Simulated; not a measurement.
# C₄H₉BClN: single points with varied inputs, part 2 of 2

Gaussian basis; the settings change from run to run.

## Step 5: B3LYP5/def2-mTZVP

in.yaml reads:

```yaml
crystal:
  periodic: [false, false, false]
  atoms:
    - {symbol: C, position_ang: [2.181459, 0.525380, 2.164062]}
    - {symbol: C, position_ang: [1.200033, 0.375019, 1.119418]}
    - {symbol: N, position_ang: [0.429391, 0.274307, 0.284729]}
    - {symbol: B, position_ang: [-0.633529, 0.169422, -0.894784]}
    - {symbol: C, position_ang: [-0.240151, -1.118705, -1.759571]}
    - {symbol: C, position_ang: [-2.081899, 0.160064, -0.213613]}
    - {symbol: Cl, position_ang: [-0.318056, 1.766591, -1.840063]}
    - {symbol: H, position_ang: [2.888576, -0.304874, 2.130229]}
    - {symbol: H, position_ang: [1.687589, 0.540359, 3.136866]}
    - {symbol: H, position_ang: [2.720522, 1.463452, 2.019537]}
    - {symbol: H, position_ang: [-0.337714, -2.045501, -1.183080]}
    - {symbol: H, position_ang: [-0.921748, -1.193825, -2.611190]}
    - {symbol: H, position_ang: [0.775822, -1.070005, -2.161075]}
    - {symbol: H, position_ang: [-2.841632, 0.139165, -0.999645]}
    - {symbol: H, position_ang: [-2.272490, 1.046506, 0.397672]}
    - {symbol: H, position_ang: [-2.236183, -0.727334, 0.410506]}
basis:
  gaussian: {orbitals: def2-mTZVP}
hamiltonian: {xc: {name: B3LYP5}}
output: {forces: true}
```

The run is started by

```bash
$ dft run in.yaml --threads 4 --pin off --events-out ev --progress --plain --max-ram 11315MiB
```

Standard output, cut to the lines that bear on the results:

```text
Functional definition: B3LYP5
  name "B3LYP5"
  cite "Stephens, Devlin, Chabalowski & Frisch, J. Phys. Chem. 98, 11623 (1994) doi:10.1021/j100096a001"
  cite "Becke, Phys. Rev. A 38, 3098 (1988) doi:10.1103/PhysRevA.38.3098"
  cite "Lee, Yang & Parr, Phys. Rev. B 37, 785 (1988) doi:10.1103/PhysRevB.37.785"
  cite "Vosko, Wilk & Nusair, Can. J. Phys. 58, 1200 (1980) doi:10.1139/p80-159"
[...]
1542 factors; integrals over basis functions are off by at most 1.1e-3 eV
[...]
mean field -18981.75503996 eV, -697.5666314229 hartree, gradient 2.9e-5 eV, S^2 0.000000; 0 other end points of the search recorded, 0 dependent functions left out
[...]
reference -18981.75538163 eV, -697.5666439790 hartree; 31, 31 occupied and 132, 132 virtual orbitals, 1542 factors
Total energy: -18981.75538163 eV, -697.5666439790 hartree
[...]
Atom 6 at    -0.318056     1.766591    -1.840063 Å, force     0.060970     0.430905    -0.283881 eV/Å
Atom 7 at     2.888576    -0.304874     2.130229 Å, force     0.009722     0.032644     0.036750 eV/Å
Atom 8 at     1.687589     0.540359     3.136866 Å, force     0.049794     0.004401     0.003149 eV/Å
Atom 9 at     2.720522     1.463452     2.019537 Å, force     0.016014    -0.026186     0.041160 eV/Å
Atom 10 at    -0.337714    -2.045501    -1.183080 Å, force     0.012159    -0.035220    -0.027983 eV/Å
Atom 11 at    -0.921748    -1.193825    -2.611190 Å, force     0.020127    -0.042233    -0.018691 eV/Å
Atom 12 at     0.775822    -1.070005    -2.161075 Å, force    -0.001032    -0.042500    -0.021336 eV/Å
Atom 13 at    -2.841632     0.139165    -0.999645 Å, force    -0.039343    -0.000811     0.031324 eV/Å
Atom 14 at    -2.272490     1.046506     0.397672 Å, force    -0.043487    -0.012963     0.014285 eV/Å
Atom 15 at    -2.236183    -0.727334     0.410506 Å, force    -0.042812     0.002834     0.018246 eV/Å
Dipole moment:     0.982476    -0.275868     1.398515 e Å
```

Wall time 3.6 s (4 threads of Arm Neoverse V1, shared host).

Largest force 0.520 eV/Å, dipole 8.32 D.

## Step 6: rPW86-PBE/def2-mTZVPP

Options: density fitting with cc-pVTZ-jkfit.

Changes to in.yaml since step 5:

```diff
@@ -20,4 +20,3 @@
 basis:
-  gaussian: {orbitals: def2-mTZVP}
-hamiltonian: {xc: {name: B3LYP5}}
-output: {forces: true}
+  gaussian: {orbitals: def2-mTZVPP, fitting: {mean_field: cc-pVTZ-jkfit}}
+hamiltonian: {xc: {name: rPW86-PBE}}
```

The command is unchanged.

Standard output:

```text
Functional definition: rPW86-PBE
  name "rPW86-PBE"
  cite "Murray, Lee & Langreth, J. Chem. Theory Comput. 5, 2754 (2009) doi:10.1021/ct900365q"
  cite "Perdew, Burke & Ernzerhof, Phys. Rev. Lett. 77, 3865 (1996) doi:10.1103/PhysRevLett.77.3865"
  parent pbe
  exchange = rpw86_x
  correlation = pbe_c
865 factors; integrals over basis functions are off by at most 2.0e-1 eV
mean field evaluation 1: about -18989.7117 eV, gradient 1.0e2 eV
mean field evaluation 2: about -18935.9175 eV, gradient 1.7e2 eV
mean field evaluation 4: about -19011.9501 eV, gradient 2.0e1 eV
mean field evaluation 8: about -19012.7843 eV, gradient 3.5e-1 eV
mean field evaluation 16: about -19012.7846 eV, gradient 6.6e-5 eV
mean field -19012.78462631 eV, -698.7069476885 hartree, gradient 6.6e-5 eV, S^2 0.000000; 0 other end points of the search recorded, 0 dependent functions left out
reference -19012.78475311 eV, -698.7069523484 hartree; 31, 31 occupied and 160, 160 virtual orbitals, 865 factors
Total energy: -19012.78475311 eV, -698.7069523484 hartree
```

It took 4.3 s on 4 threads of Arm Neoverse V1, shared host.

## Step 7: RPA/cc-pVTZ-DK

Set apart from the defaults: high accuracy.

Changes to in.yaml since step 6:

```diff
@@ -20,3 +20,5 @@
 basis:
-  gaussian: {orbitals: def2-mTZVPP, fitting: {mean_field: cc-pVTZ-jkfit}}
-hamiltonian: {xc: {name: rPW86-PBE}}
+  gaussian: {orbitals: cc-pVTZ-DK}
+hamiltonian: {xc: {name: HF}}
+correlation: {method: rpa}
+accuracy: high
```

The command is unchanged.

Standard output:

```text
Functional definition: HF
  name "HF"
  cite "Fock, Z. Phys. 61, 126 (1930) doi:10.1007/BF01340294"
  parent pbe
  exchange = exact_x
  correlation = 0
6101 factors; integrals over basis functions are off by at most 5.9e-8 eV
mean field evaluation 1: about -18960.1737 eV, gradient 4.6e1 eV
mean field evaluation 2: about -18960.5200 eV, gradient 4.6e1 eV
mean field evaluation 4: about -18966.2008 eV, gradient 8.1e0 eV
mean field evaluation 8: about -18966.3879 eV, gradient 4.2e-1 eV
mean field evaluation 16: about -18966.3886 eV, gradient 1.4e-8 eV
mean field -18966.38859911 eV, -697.0019251372 hartree, gradient 4.1e-8 eV, S^2 0.000000; 0 other end points of the search recorded, 0 dependent functions left out
11 core orbitals not correlated: weight in the atoms' cores, before any rotation towards them, 1.000 or more for the frozen orbitals, at most 0.000 for the correlated occupied ones
reference -18966.38859911 eV, -697.0019251372 hartree; 20, 20 occupied and 309, 309 virtual orbitals, 6101 factors
Total energy: -19004.72010882 eV, -698.4105821370 hartree
Relativity: scalar
```

Run time: 90 s. Hardware: 4 threads of Arm Neoverse V1, shared host; peak memory 4.2 GiB.

## Step 8: wB97X/aug-cc-pVTZ

Changes to in.yaml since step 7:

```diff
@@ -20,5 +20,4 @@
 basis:
-  gaussian: {orbitals: cc-pVTZ-DK}
-hamiltonian: {xc: {name: HF}}
-correlation: {method: rpa}
-accuracy: high
+  gaussian: {orbitals: aug-cc-pVTZ}
+hamiltonian: {xc: {name: wB97X}}
+output: {forces: true}
```

Same command.

Standard output, cut to the lines that bear on the results:

```text
Functional definition: wB97X
  name "wB97X"
  cite "Chai & Head-Gordon, J. Chem. Phys. 128, 084106 (2008) doi:10.1063/1.2834918"
  cite "Becke, J. Chem. Phys. 107, 8554 (1997) doi:10.1063/1.475007"
[...]
  # The coefficients of nought are those of the uniform gas.
[...]
      + exact_x_lr(omega)
[...]
      + integral(e_c_pw_opposite_spin*poly(b97_u_opposite, 1, cos1, cos2, cos3, cos4))
2157 factors; their error is unknown
810 factors; integrals over basis functions are off by at most 1.8e-5 eV
[...]
mean field -18986.34592341 eV, -697.7353432779 hartree, gradient 2.6e-5 eV, S^2 0.000000; 0 other end points of the search recorded, 0 dependent functions left out
[...]
reference -18986.34586027 eV, -697.7353409576 hartree; 31, 31 occupied and 502, 502 virtual orbitals, 2157 factors
Total energy: -18986.34586027 eV, -697.7353409576 hartree
[...]
Atom 6 at    -0.318056     1.766591    -1.840063 Å, force     0.012773     0.121567    -0.085407 eV/Å
Atom 7 at     2.888576    -0.304874     2.130229 Å, force    -0.070853     0.069188    -0.007778 eV/Å
Atom 8 at     1.687589     0.540359     3.136866 Å, force     0.031903    -0.003205    -0.094037 eV/Å
Atom 9 at     2.720522     1.463452     2.019537 Å, force    -0.057366    -0.083923     0.002102 eV/Å
Atom 10 at    -0.337714    -2.045501    -1.183080 Å, force     0.004416     0.045594    -0.024490 eV/Å
Atom 11 at    -0.921748    -1.193825    -2.611190 Å, force     0.040007    -0.009105     0.034768 eV/Å
Atom 12 at     0.775822    -1.070005    -2.161075 Å, force    -0.041419    -0.004348     0.015159 eV/Å
Atom 13 at    -2.841632     0.139165    -0.999645 Å, force     0.024436     0.001835     0.047938 eV/Å
Atom 14 at    -2.272490     1.046506     0.397672 Å, force     0.005318    -0.036735    -0.024079 eV/Å
Atom 15 at    -2.236183    -0.727334     0.410506 Å, force     0.010526     0.041234    -0.029537 eV/Å
Dipole moment:     1.003808    -0.299666     1.443616 e Å
```

It took 54 s on 4 threads of Arm Neoverse V1, shared host; peak memory 3 GiB.

Largest force 0.948 eV/Å, dipole 8.57 D.

## Step 9: B3LYP/cc-pVTZ-DK

Changes to in.yaml since step 8:

```diff
@@ -20,4 +20,4 @@
 basis:
-  gaussian: {orbitals: aug-cc-pVTZ}
-hamiltonian: {xc: {name: wB97X}}
+  gaussian: {orbitals: cc-pVTZ-DK}
+hamiltonian: {xc: {name: B3LYP}}
 output: {forces: true}
```

Same command.

Standard output, cut to the lines that bear on the results:

```text
Functional definition: B3LYP
  name "B3LYP"
  cite "Stephens, Devlin, Chabalowski & Frisch, J. Phys. Chem. 98, 11623 (1994) doi:10.1021/j100096a001"
  cite "Becke, Phys. Rev. A 38, 3098 (1988) doi:10.1103/PhysRevA.38.3098"
  cite "Lee, Yang & Parr, Phys. Rev. B 37, 785 (1988) doi:10.1103/PhysRevB.37.785"
  cite "Vosko, Wilk & Nusair, Can. J. Phys. 58, 1200 (1980) doi:10.1139/p80-159"
[...]
1881 factors; their error is unknown
[...]
mean field -19030.10110426 eV, -699.3433165157 hartree, gradient 6.2e-5 eV, S^2 0.000000; 0 other end points of the search recorded, 0 dependent functions left out
[...]
reference -19030.10144161 eV, -699.3433289130 hartree; 31, 31 occupied and 309, 309 virtual orbitals, 1881 factors
Total energy: -19030.10144161 eV, -699.3433289130 hartree
Relativity: scalar
Atom 0 at     2.181459     0.525380     2.164062 Å, force     0.145607     0.026285     0.151592 eV/Å
[...]
Atom 6 at    -0.318056     1.766591    -1.840063 Å, force     0.049760     0.329007    -0.212952 eV/Å
Atom 7 at     2.888576    -0.304874     2.130229 Å, force    -0.022461     0.049351     0.021194 eV/Å
Atom 8 at     1.687589     0.540359     3.136866 Å, force     0.045734     0.001319    -0.035968 eV/Å
Atom 9 at     2.720522     1.463452     2.019537 Å, force    -0.011250    -0.050035     0.028657 eV/Å
Atom 10 at    -0.337714    -2.045501    -1.183080 Å, force     0.013548     0.025755    -0.036791 eV/Å
Atom 11 at    -0.921748    -1.193825    -2.611190 Å, force     0.040723    -0.019725     0.028483 eV/Å
Atom 12 at     0.775822    -1.070005    -2.161075 Å, force    -0.047276    -0.022882     0.012863 eV/Å
Atom 13 at    -2.841632     0.139165    -0.999645 Å, force     0.012924    -0.000294     0.051912 eV/Å
Atom 14 at    -2.272490     1.046506     0.397672 Å, force    -0.008719    -0.049593    -0.019516 eV/Å
Atom 15 at    -2.236183    -0.727334     0.410506 Å, force    -0.010736     0.042500    -0.016326 eV/Å
Dipole moment:     0.978063    -0.269542     1.388028 e Å
```

Run time: 11 s. Hardware: 4 threads of Arm Neoverse V1, shared host; peak memory 1.4 GiB.

Largest force 0.395 eV/Å, dipole 8.26 D.

## Step 10: The runs in one table

```tsv
level	charge	multiplicity	geometry	functions	energy (eV)	time
B3LYP5/6-31++G**	0	1	relaxed	191	-18979.684	5.5 s
wPBEh/def2-mTZVPP	0	1	relaxed	191	-18976.505	3.2 s
wB97X/6-31G	0	1	shaken	85	-19014.670	18 s
B3LYP5/def2-mTZVP	0	1	relaxed	163	-18981.755	3.6 s
rPW86-PBE/def2-mTZVPP	0	1	relaxed	191	-19012.785	4.3 s
RPA/cc-pVTZ-DK	0	1	relaxed	340	-19004.720	90 s
wB97X/aug-cc-pVTZ	0	1	relaxed	533	-18986.346	54 s
B3LYP/cc-pVTZ-DK	0	1	relaxed	340	-19030.101	11 s
```

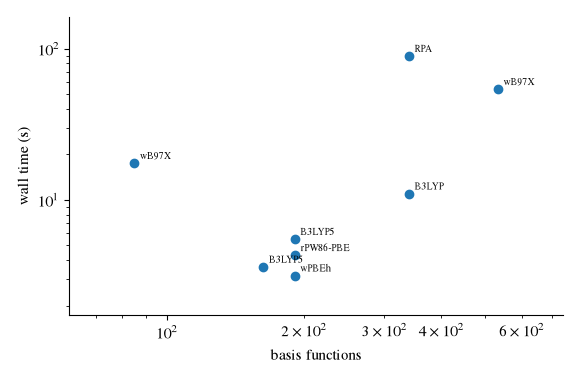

Wall time against the number of basis functions (shared host).

## Step 11: Summary of results

This closing draws on all 2 parts.

```
                                         quantity                     value
                                             runs                         8
                                         quickest  wPBEh/def2-mTZVPP, 3.2 s
                                          slowest      RPA/cc-pVTZ-DK, 90 s
spread of total energies, same state and geometry                   53.6 eV
                  dipole, same state and geometry            8.26 to 8.57 D
```

In words: Run time spans a factor of 28, from wPBEh/def2-mTZVPP to RPA/cc-pVTZ-DK. The jobs differ in tasks and options as well as level. The totals spread over 54 eV; they can't be compared across methods or bases. Some of these runs are scalar-relativistic and others not, which shifts the totals of all-electron atoms past neon by several eV an atom and more; core potentials, where a basis has them, take the core out of the total altogether. At the PBE0-D4/def2-TZVP geometry and in the same state, the sound runs without point charges leave forces up to 1.25 eV/Å (B3LYP5/6-31++G**), against 7.6 eV/Å where the atoms were moved. At that geometry and state the dipole changes by 4 % between the lowest and highest value.
